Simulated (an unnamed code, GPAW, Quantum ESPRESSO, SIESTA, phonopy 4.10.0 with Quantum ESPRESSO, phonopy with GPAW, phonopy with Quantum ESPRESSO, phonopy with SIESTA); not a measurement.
# N (P6_3/mmc): bases and programs for finite displacements

How far do programs and bases agree on the phonons of N (P6_3/mmc)?

Program: Quantum ESPRESSO 7.5. Level of theory: DFT LDA, plane waves, GBRV ultrasoft pseudopotentials (first level). Results are calculated unless marked as measured.

### Step 1. The starting structure

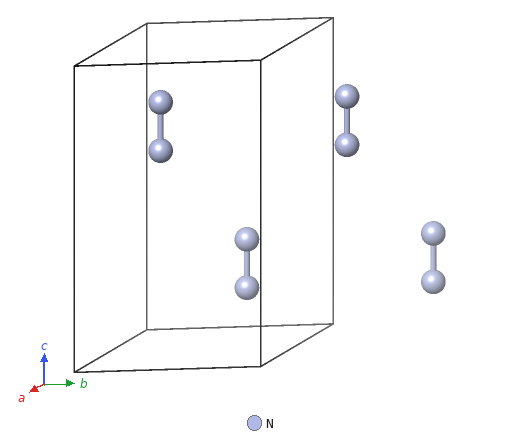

Start, viewed slightly off an axis; nitrogen light blue. 1×2×1 cells are drawn.

Structure file:

```xyz
4
Lattice="4.1672 0.0000 0.0000 -2.0836 3.6089 0.0000 0.0000 0.0000 7.0060" Properties=species:S:1:pos:R:3 pbc="T T T"
N     0.0000    2.4060    2.3045
N     0.0000    2.4060    1.1985
N     2.0836    1.2030    5.8075
N     2.0836    1.2030    4.7015
```

### Step 2. A first look

A cheap run with smearing and empty bands tells whether the crystal has a gap, which sets the smearing width and the k meshes later on.

This step: DFT LDA, scalar-relativistic, plane waves, PAW; PAW set soft_1 (unnamed code).

input.yaml reads:

```yaml
crystal:
  lattice:
    - [4.16723281, 0.0, 0.0]
    - [-2.08361641, 3.60892948, 0.0]
    - [0.0, 0.0, 7.00600351]
  atoms:
    - { symbol: "N", position: [0.33333333, 0.66666667, 0.32893004] }
    - { symbol: "N", position: [0.33333333, 0.66666667, 0.17106996] }
    - { symbol: "N", position: [0.66666667, 0.33333333, 0.82893004] }
    - { symbol: "N", position: [0.66666667, 0.33333333, 0.67106996] }
kpoints:
  mp_grid: { grid: [6, 6, 4] }
hamiltonian:
  xc: lda
  pseudopotentials: { kind: paw, paw: { folder: soft_1 }, xc_functional: pbe }
scf:
  occupations: { method: gaussian, width: 0.1 }
output:
  forces: true
  stress: true
  eigenvalues: true
```

Command:

```bash
dft run input.yaml --threads 4 --pin off --max-ram 9216MiB --backend cpu --events-out ev --progress --plain --runs-dir out
```

Numbers of over 12 decimals in the logs are rounded to 6 here.

Output:

```text
Engine: dft, aarch64-unknown-linux-gnu
Pseudopotentials: kind: paw
Pseudopotential: N, paw, valence charge 5, recommended cutoff 420 eV (normal), soft_1/N.paw
Functional definition: SPW92
  exchange = slater_x
  correlation = pw_c
Crystal: 4 atoms, lattice volume = 105.365 Å³
Basis set: ecut = 420 eV, 2045 PW (Γ)
Bands: 14, of which v1, the nominal top of the filled ones, is band 10 counted from 1 (9 counted from 0)
Symmetry: 24 space group operations
Space group: P63/mmc (ITA 194), of the structure as read, at distance tolerance 4.7e-5 Å
k-points: 21 of 144
Non-local potential: N, projectors of the file, l = 0: 2, l = 1: 2, l = 2: 1
PAW form: soft (Blöchl's): semilocal exchange-correlation on the pseudo side does not see the compensation charge
PAW frozen core: N, regenerated for the run's functional, and the local potential with it (the file was generated under x = pbe(κ = 0.804, μ = 0.219515), c = pbe(β = 0.066725))
[...]
E_smearing   = -0.000000  (= −TS)
  E_closure    = 0.000000  (closes the sum)
  Σ components = -1494.441428   (vs F -1494.441428, Δ=0.00e0)
--- Forces (eV/Å), atoms counted from 1 ---
  atom   1  N     -0.00000000    -0.00000000    -1.74079094
  atom   2  N      0.00000000    -0.00000000     1.74079094
  atom   3  N     -0.00000000     0.00000000    -1.74079094
  atom   4  N      0.00000000    -0.00000000     1.74079094
  max |Σ_I F_I| component: 4.70e-19 eV/Å
--- Stress (GPa, compression-positive) ---
       -0.336640       0.000000      -0.000000
       -0.000000      -0.336640      -0.000000
       -0.000000      -0.000000      -6.435375
  P = ⅓ Tr σ = -2.3696 GPa (-23.696 kbar)
--- Band table (eV; the first three rows and the last of 21) ---
  k-point 0: bands = [... 6 lower, -7.8515, -7.8515, -7.3003, -6.1592, 1.4909, 1.4909, 1.9687, 1.9687]
  k-point 1: bands = [... 6 lower, -7.8665, -7.8665, -7.0911, -6.2998, 1.5564, 1.5564, 1.8937, 1.8937]
  k-point 2: bands = [... 6 lower, -7.9024, -7.9024, -6.6654, -6.6654, 1.7203, 1.7203, 1.7203, 1.7203]
  k-point 20: bands = [... 6 lower, -8.0658, -8.0658, -6.5890, -6.5890, 1.2979, 1.2979, 1.4294, 1.4294]
[key lines of the parts left out:]
SCF converged after 7 iterations
Free energy (F): -1494.441428 eV
Fermi energy:    -2.710607 eV
```

The job ended after 0.89 s (4 threads of Arm Neoverse V2, shared host; peak memory 0.31 GiB; 1.8 s of CPU time).

Worked out from the results:

* pressure: -2.370 GPa
* gap on the k-mesh: 6.898 eV
* volume per atom: 26.34 Å³

A gap of 6.9 eV opens on this mesh, so the crystal is taken as an insulator; the start stands at -2.4 GPa.

### Step 3. Relaxing the cell, Quantum ESPRESSO LDA

A level has its own equilibrium cell, which is sought here; levels that aren't relaxed below take the first one's cell. Plane waves with GBRV ultrasoft potentials: the basis doesn't move with the atoms and converges with the cutoff.

This step: DFT LDA, plane waves, GBRV ultrasoft pseudopotentials (Quantum ESPRESSO 7.5).

relax.py reads:

```python
import os
import numpy as np
from ase.io import read, write
from ase.calculators.espresso import Espresso, EspressoProfile
from ase.constraints import FixSymmetry
from ase.optimize import BFGS
from ase.filters import FrechetCellFilter

def calculator(label):
    return Espresso(profile=EspressoProfile(command='mpirun -n 4 pw.x -nk 4', pseudo_dir=os.path.abspath('pseudo')), directory=label,
                    pseudopotentials={'N': 'N.upf'}, kpts=(6, 6, 4),
                    input_data=dict(ecutwfc=61.0, ecutrho=366.0, occupations='smearing', smearing='gaussian', degauss=0.002, conv_thr=1e-10,
                                    mixing_beta=0.7, electron_maxstep=200, tprnfor=True, tstress=True))

atoms = read('POSCAR')
atoms.set_constraint(FixSymmetry(atoms, symprec=1e-3))
atoms.calc = calculator('relax')
opt = BFGS(FrechetCellFilter(atoms), trajectory='relax.traj')
if not opt.run(fmax=0.002, steps=80):
    raise RuntimeError('relaxation not converged')
print('cell', atoms.cell.cellpar().round(4), 'volume per atom', round(atoms.get_volume() / len(atoms), 4))
```

POSCAR reads:

```
N 
 1.0000000000000000
     4.1672328099999998    0.0000000000000000    0.0000000000000000
    -2.0836164099999999    3.6089294800000000    0.0000000000000000
     0.0000000000000000    0.0000000000000000    7.0060035100000002
 N  
   4
Direct
  0.3333333300000000  0.6666666700000000  0.3289300400000000
  0.3333333300000000  0.6666666700000000  0.1710699600000000
  0.6666666700000000  0.3333333300000000  0.8289300400000000
  0.6666666700000000  0.3333333300000000  0.6710699600000000
```

Command:

```bash
python relax.py
```

Output:

```text
[banners, grids, parts of the stress and lines that vanish by symmetry left out]
[clock times left out]
Step          Energy          fmax
BFGS:    0    -1095.474388        0.681738
BFGS:    1    -1095.434566        2.664202
BFGS:    2    -1095.477950        0.119395
BFGS:    3    -1095.478198        0.102136
[...]
BFGS:   20    -1095.537127        0.008681
BFGS:   21    -1095.537158        0.000267
cell [  3.5028   3.5028   6.8095  90.      90.     120.    ] volume per atom 18.0894
```

Step by step:

| step | energy less that of the first step (eV) | largest force (eV/Å) | volume (Å³) |
| --- | --- | --- | --- |
| 1 | 0.0000 | 0.6817 | 105.37 |
| 2 | 0.0398 | 2.6688 | 105.14 |
| 3 | -0.0036 | 0.0202 | 105.23 |
| 4 | -0.0038 | 0.0110 | 105.14 |
| 5 | -0.0104 | 0.6657 | 101.68 |
| 6 | -0.0183 | 1.2534 | 96.09 |
| 7 | -0.0284 | 1.7390 | 87.55 |
| 8 | -0.0410 | 1.3194 | 83.61 |
| 9 | -0.0532 | 0.0013 | 81.40 |
| 10 | -0.0526 | 0.0379 | 79.65 |
| 11 | -0.0528 | 0.0035 | 79.98 |
| 12 | -0.0528 | 0.0078 | 79.98 |
| 13 | -0.0530 | 0.1076 | 80.00 |
| 14 | -0.0535 | 0.2114 | 79.83 |
| 15 | -0.0551 | 0.4513 | 78.91 |
| 16 | -0.0592 | 0.5954 | 76.70 |
| 17 | -0.0605 | 0.3176 | 74.40 |
| 18 | -0.0612 | 0.5117 | 74.64 |
| 19 | -0.0618 | 0.4572 | 74.25 |
| 20 | -0.0627 | 0.0387 | 72.39 |
| 21 | -0.0627 | 0.0089 | 72.29 |
| 22 | -0.0628 | 0.0003 | 72.36 |

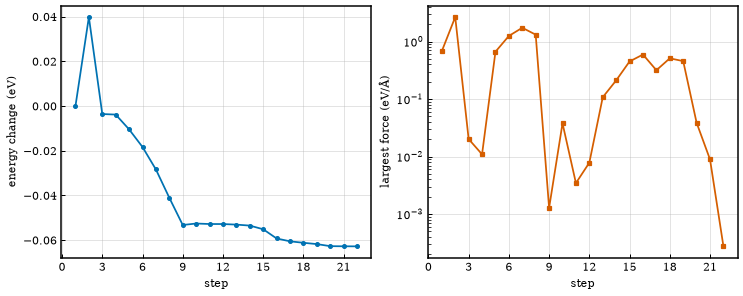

Energy and largest force along the relaxation.

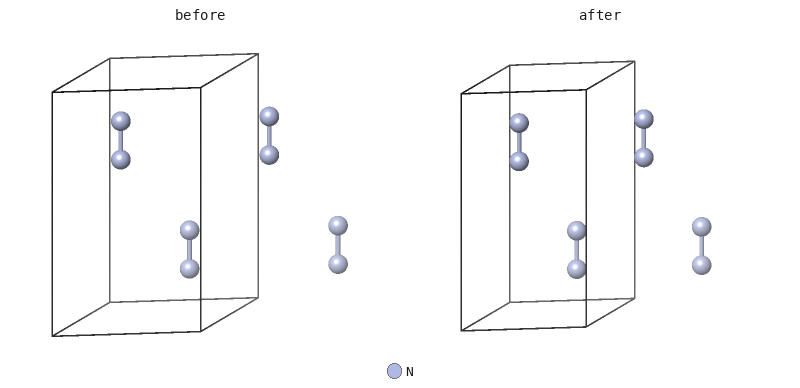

Before and after, at one scale.

| cell as run | before | after | change |
| --- | --- | --- | --- |
| a (Å) | 4.167 | 3.503 | -15.9 % |
| b (Å) | 4.167 | 3.503 | -15.9 % |
| c (Å) | 7.006 | 6.809 | -2.8 % |
| volume (Å³/atom) | 26.34 | 18.09 | -31.3 % |

The atoms that moved most (Å, as changes of fractional coordinates times the final cell):

| atom | dx | dy | dz | length |
| --- | --- | --- | --- | --- |
| N1 | 0.000 | 0.000 | 0.013 | 0.013 |
| N2 | 0.000 | 0.000 | -0.013 | 0.013 |
| N4 | 0.000 | 0.000 | -0.013 | 0.013 |
| N3 | 0.000 | 0.000 | 0.013 | 0.013 |

The relaxed structure:

```xyz
4
Lattice="3.5028 0.0000 0.0000 -1.7514 3.0335 0.0000 0.0000 0.0000 6.8095" Properties=species:S:1:pos:R:3 pbc="T T T"
N     0.0000    2.0224    2.2531
N     0.0000    2.0224    1.1516
N     1.7514    1.0112    5.6579
N     1.7514    1.0112    4.5564
```

Worked out from the results:

```yaml
volume_per_atom: 18.09 Å³
```

The cutoff is raised for this step, since the stress converges more slowly than the forces and a low one would shrink the cell.

### Step 4. Displaced cells, Quantum ESPRESSO LDA (own cell)

Moving one atom of a 2×2×2 supercell by 0.01 Å and reading all forces gives a row of force constants; symmetry keeps the number of cells small.

forces.py reads:

```python
import os
import numpy as np
from ase.io import read, write
from ase.calculators.espresso import Espresso, EspressoProfile
from glob import glob

def calculator(label):
    return Espresso(profile=EspressoProfile(command='mpirun -n 4 pw.x -nk 4', pseudo_dir=os.path.abspath('pseudo')), directory=label,
                    pseudopotentials={'N': 'N.upf'}, kpts=(3, 3, 2),
                    input_data=dict(ecutwfc=45.0, ecutrho=270.0, occupations='smearing', smearing='gaussian', degauss=0.002, conv_thr=1e-10,
                                    mixing_beta=0.7, electron_maxstep=200, tprnfor=True, tstress=False))

forces = []
for name in sorted(glob('POSCAR-*')):
    atoms = read(name, format='vasp')
    atoms.calc = calculator(name.replace('POSCAR', 'disp'))
    forces.append(atoms.get_forces())
    print(name, 'energy', round(atoms.get_potential_energy(), 6), 'eV  largest force', round(float(abs(forces[-1]).max()), 5), 'eV/A', flush=True)
np.save('forces.npy', np.array(forces))
```

POSCAR reads:

```
N 
 1.0000000000000000
     3.5028305010675518    0.0000000000000000    0.0000000000000000
    -1.7514152255337760    3.0335402135092311    0.0000000000000000
     0.0000000000000000    0.0000000000000000    6.8094941999999978
 N  
   4
Direct
  0.3333333333333333  0.6666666666666666  0.3308793000000000
  0.3333333333333333  0.6666666666666666  0.1691207000000000
  0.6666666666666666  0.3333333333333333  0.8308793000000000
  0.6666666666666666  0.3333333333333333  0.6691207000000000
```

displace.py reads:

```python
import phonopy
from phonopy.interface.calculator import read_crystal_structure, write_supercells_with_displacements

cell, info = read_crystal_structure('POSCAR', interface_mode='vasp')
ph = phonopy.Phonopy(cell, supercell_matrix=[2, 2, 2], primitive_matrix='P')
ph.generate_displacements(distance=0.01)
write_supercells_with_displacements('vasp', ph.supercell, ph.supercells_with_displacements)
ph.save('phonopy_disp.yaml')
print(len(ph.supercells_with_displacements), 'displaced supercells of', len(ph.supercell), 'atoms')
```

Command:

```bash
python displace.py
python forces.py
```

Output:

```text
POSCAR-001 energy -8764.055904 eV  largest force 1.27678 eV/A
POSCAR-002 energy -8764.055428 eV  largest force 1.38721 eV/A
```

The largest force components lie between 1.3 and 1.4 eV/Å. The forces are taken at 45 Ry, well under the cutoff of the relaxation, so they carry a larger basis error.

### Step 5. From forces to phonons, Quantum ESPRESSO LDA (own cell)

Forces over shifts give the constants, symmetry fills in the rest, and the drift of the forces is removed so that the acoustic modes vanish at Γ. Only wavevectors that fit the supercell are exact.

phonons.py reads:

```python
import numpy as np
import phonopy

ph = phonopy.load('phonopy_disp.yaml', produce_fc=False, is_nac=False)
f = np.load('forces.npy')
ph.forces = f - f.mean(axis=1, keepdims=True)
ph.produce_force_constants()
ph.symmetrize_force_constants()
ph.run_mesh([2, 2, 2], is_gamma_center=True)
for q, w, x in zip(ph.mesh.qpoints, ph.mesh.weights, ph.mesh.frequencies):
    print('q', np.round(q, 4), 'weight', w, 'THz', np.round(x, 3))
ph.run_mesh([15, 15, 15], is_gamma_center=True)
ph.run_thermal_properties(temperatures=[100, 300], cutoff_frequency=0.05)
for t, F, S, C in zip(*ph.thermal_properties.thermal_properties):
    print(f'T {t:.0f} K  F {F:.3f} kJ/mol  S {S:.3f} J/K/mol  Cv {C:.3f} J/K/mol')
```

Command:

```bash
python phonons.py
```

Output:

```text
q [0. 0. 0.] weight 1 THz [-2.581 -2.581 -0.     0.     0.     2.533  2.533  2.927  3.004  3.004
 72.291 72.349]
q [-0.5  0.   0. ] weight 3 THz [-3.155 -2.842 -1.464  0.887  2.36   2.81   2.827  2.871  3.212  3.321
 72.254 72.259]
q [ 0.   0.  -0.5] weight 1 THz [-1.66  -1.66  -1.66  -1.66   2.083  2.083  2.688  2.688  2.688  2.688
 72.32  72.32 ]
q [-0.5  0.  -0.5] weight 3 THz [-1.918 -1.918 -0.617 -0.617  1.591  1.591  2.952  2.952  3.152  3.152
 72.256 72.256]
T 100 K  F 29.551 kJ/mol  S 55.800 J/K/mol  Cv 49.423 J/K/mol
T 300 K  F 11.590 kJ/mol  S 114.256 J/K/mol  Cv 55.197 J/K/mol
```

Numbers from this step:

| Item | Value |
| --- | --- |
| share of modes beyond 3i cm⁻¹ on the dense interpolated mesh | 0.2708 |
| lowest frequency on the path | -114.7 cm⁻¹ |
| highest optical zone-centre mode (no LO-TO term) | 2413 cm⁻¹ |
| lowest optical zone-centre mode | -86.1 cm⁻¹ |
| lowest mode on the q mesh (acoustic ones at the zone centre apart) | -105.2 cm⁻¹ |

No LO-TO term; unit eigenvectors of the mass-weighted matrix. Modes at Γ (negative means imaginary):

```csv
mode,frequency (cm⁻¹)
1,-86.1
2,-86.1
3,0.0
4,0.0
5,0.0
6,84.5
7,84.5
8,97.6
9,100.2
10,100.2
11,2411.4
12,2413.3
```

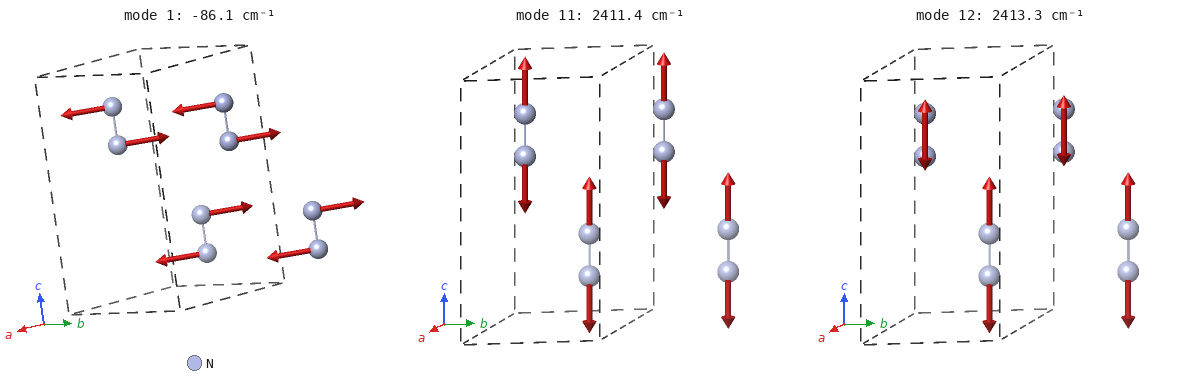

Displacement patterns of modes 1, 11 and 12 at Γ; arrows are exaggerated. 1×2×1 cells are drawn.

Frequencies (cm⁻¹) at each irreducible wavevector; negative means imaginary. Frequencies by wavevector:

```csv
q (fractions),star,mode 1,mode 2,mode 3,mode 4,mode 10,mode 11,mode 12
0 0 0,1,-86.1,-86.1,0,0,100.2,2411,2413
-0.5 0 0,3,-105.2,-94.78,-48.83,29.57,110.8,2410,2410
0 0 -0.5,1,-55.36,-55.36,-55.36,-55.36,89.66,2412,2412
-0.5 0 -0.5,3,-63.99,-63.99,-20.58,-20.58,105.1,2410,2410
```

Phonopy, no LO-TO term. Phonon branches along the path, in cm⁻¹:

```
    point  branch 1  branch 2  branch 3  branch 4  branch 9  branch 10  branch 11  branch 12
        Γ       -86       -86         0         0       100        100       2411       2413
        M      -105       -95       -49        30       107        111       2410       2410
        K      -115       -71       -71        50       104        117       2410       2410
        Γ       -86       -86         0         0       100        100       2411       2413
        A       -55       -55       -55       -55        90         90       2412       2412
        L       -64       -64       -21       -21       105        105       2410       2410
        H       -62       -62        31        31       107        107       2410       2410
        A       -55       -55       -55       -55        90         90       2412       2412
jump to L       -64       -64       -21       -21       105        105       2410       2410
        M      -105       -95       -49        30       107        111       2410       2410
jump to H       -62       -62        31        31       107        107       2410       2410
        K      -115       -71       -71        50       104        117       2410       2410
```

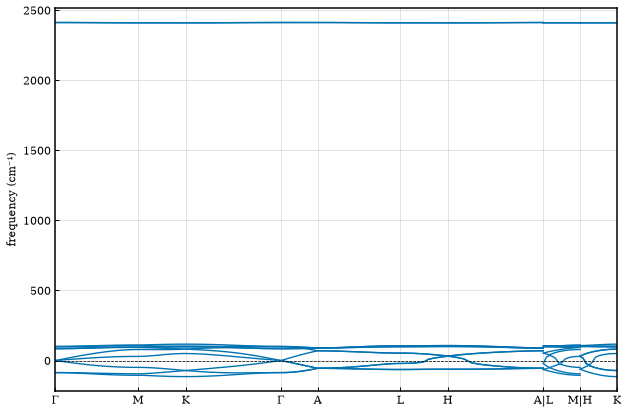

Phonon branches along the path.

The thermal lines of the log leave the imaginary modes out and are not taken as results.

The lowest mode on the 2×2×2 mesh, acoustic ones at Γ apart, is imaginary, 105i cm⁻¹.

### Step 6. The level's own cell, GPAW LDA

A level has its own equilibrium cell, which is sought here; levels that aren't relaxed below take the first one's cell. Plane waves don't move with the atoms and converge with the cutoff; the PAW setups add fixed atomic parts.

This step: DFT LDA, scalar-relativistic, plane waves, GPAW PAW setups (GPAW 26.7.0).

relax.py reads:

```python
import os
import numpy as np
from ase.io import read, write
from gpaw import GPAW, PW, FermiDirac
from ase.constraints import FixSymmetry
from ase.optimize import BFGS
from ase.filters import FrechetCellFilter

def calculator(label):
    return GPAW(mode=PW(850), xc='LDA', kpts={'size': (6, 6, 4), 'gamma': True}, occupations=FermiDirac(0.01),
                convergence={'forces': 1e-4, 'density': 1e-7}, maxiter=200, txt=label + '.txt')

atoms = read('POSCAR')
atoms.set_constraint(FixSymmetry(atoms, symprec=1e-3))
atoms.calc = calculator('relax')
opt = BFGS(FrechetCellFilter(atoms), trajectory='relax.traj')
if not opt.run(fmax=0.002, steps=80):
    raise RuntimeError('relaxation not converged')
print('cell', atoms.cell.cellpar().round(4), 'volume per atom', round(atoms.get_volume() / len(atoms), 4))
```

POSCAR is that of step 4.

Command:

```bash
mpirun -n 4 gpaw python relax.py
```

Output:

```text
[clock times left out]
Step          Energy          fmax
BFGS:    0      -35.715874        0.871166
BFGS:    1      -35.653770        3.305315
BFGS:    2      -35.721179        0.072885
BFGS:    3      -35.721210        0.041482
BFGS:    4      -35.721086        0.081916
BFGS:    5      -35.720781        0.190115
[...]
BFGS:   17      -35.716337        0.016657
BFGS:   18      -35.715819        0.004272
BFGS:   19      -35.715693        0.000260
cell [  3.4137   3.4137   6.7543  90.      90.     120.    ] volume per atom 17.0411
cell [  3.4137   3.4137   6.7543  90.      90.     120.    ] volume per atom 17.0411
cell [  3.4137   3.4137   6.7543  90.      90.     120.    ] volume per atom 17.0411
cell [  3.4137   3.4137   6.7543  90.      90.     120.    ] volume per atom 17.0411
```

The steps of the relaxation:

```csv
step,energy less that of the first step (eV),largest force (eV/Å),volume (Å³)
1,0.0000,0.8712,72.36
2,0.0621,3.3115,72.20
3,-0.0053,0.0553,72.29
4,-0.0053,0.0012,72.26
5,-0.0052,0.0820,72.15
6,-0.0049,0.1907,71.85
7,-0.0040,0.3130,71.12
8,-0.0019,0.3622,69.87
9,0.0001,0.2443,68.80
10,0.0005,0.0652,68.49
11,0.0000,0.0005,68.60
12,-0.0001,0.0054,68.64
13,-0.0002,0.0102,68.69
14,-0.0003,0.0153,68.78
15,-0.0005,0.0247,68.81
16,-0.0009,0.0474,68.85
17,-0.0010,0.0436,68.70
18,-0.0005,0.0168,68.38
19,0.0001,0.0043,68.22
20,0.0002,0.0003,68.16
```

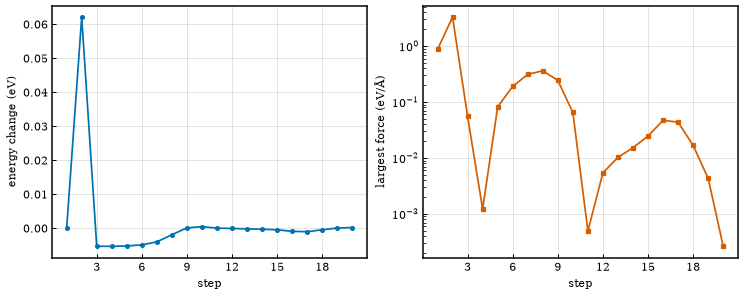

Energy and largest force along the relaxation.

```csv
"conventional cell, symmetrised",before,after,change
a (Å),3.503,3.414,-2.5 %
b (Å),3.503,3.414,-2.5 %
c (Å),6.809,6.754,-0.8 %
volume (Å³/atom),18.09,17.04,-5.8 %
```

The relaxed structure:

```xyz
4
Lattice="3.4137 0.0000 0.0000 -1.7068 2.9563 0.0000 0.0000 0.0000 6.7543" Properties=species:S:1:pos:R:3 pbc="T T T"
N     0.0000    1.9709    2.2363
N     0.0000    1.9709    1.1409
N     1.7068    0.9854    5.6134
N     1.7068    0.9854    4.5181
```

Worked out from the results:

```yaml
volume_per_atom: 17.04 Å³
```

Its volume is 5.8 % below that of the first level, more than one functional should allow: the basis or the potentials of one of the two are at fault. The energy was lower at 72.3 Å³ than at the end (68.2 Å³): at this cutoff Pulay stress pulls the cell too small.

(Part 1 of 3 ends here.)

[Host names and launcher messages were left out of these logs when they were recorded.]

[Logs are printed without paths, hosts, clocks, repeated set-up lines and the standing remarks that a program may print on its own settings, such as how far it seeks lower states.]

[Hosts, paths, dates, database ids (printed as entryN), source tags and the programs' standing remarks are cut or masked in the printed files.]
